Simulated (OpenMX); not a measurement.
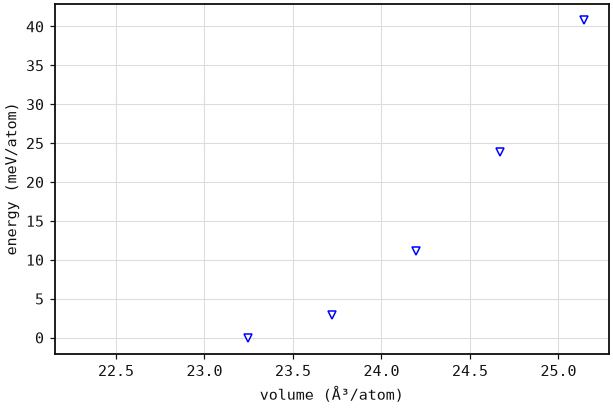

The plot gives the computed energy against volume for Zr, space group Im-3m (No. 229).

Starting cell:
```cif
data_structure
_symmetry_space_group_name_H-M 'P 1'
_symmetry_Int_Tables_number 1
_cell_length_a 3.1350
_cell_length_b 3.1350
_cell_length_c 3.1350
_cell_angle_alpha 109.471
_cell_angle_beta 109.471
_cell_angle_gamma 109.471
_cell_volume 23.72
loop_
_atom_site_label
_atom_site_type_symbol
_atom_site_fract_x
_atom_site_fract_y
_atom_site_fract_z
_atom_site_occupancy
Zr1 Zr 0.00000 0.00000 0.00000 1
```

Method: DFT in numerical atomic orbitals with pseudopotentials, no spin polarisation; energies at scaled volumes of the given cell, shape and fractions fixed, counted from the fit's minimum, third-order Birch-Murnaghan fit (OpenMX 3.8.5). Level: PBE.

k mesh 11×11×11; occupations Fermi–Dirac; smearing width 0.05 eV; potentials OpenMX 2013 PBE set; program settings basis standard, basis files Zr Zr7.0-s3p2d2, grid cutoff 5442.28 eV, grid points 30-30-30.

The points at volume 22.30 Å³/atom and 22.77 Å³/atom are left out of the plot. What values does the calculation give there?

```csv
volume (Å³/atom),energy (meV/atom)
22.30,10.85
22.77,2.57
```

Run times: 7 of the runs behind this (PBE single point) took 46 to 56 s of wall time each (median 50 s), on one thread of AMD EPYC 7R43 (Zen 3). Launch command: `openmx Zr.dat -nt 1 > Zr.std`. The hosts were shared, so the times are rough.
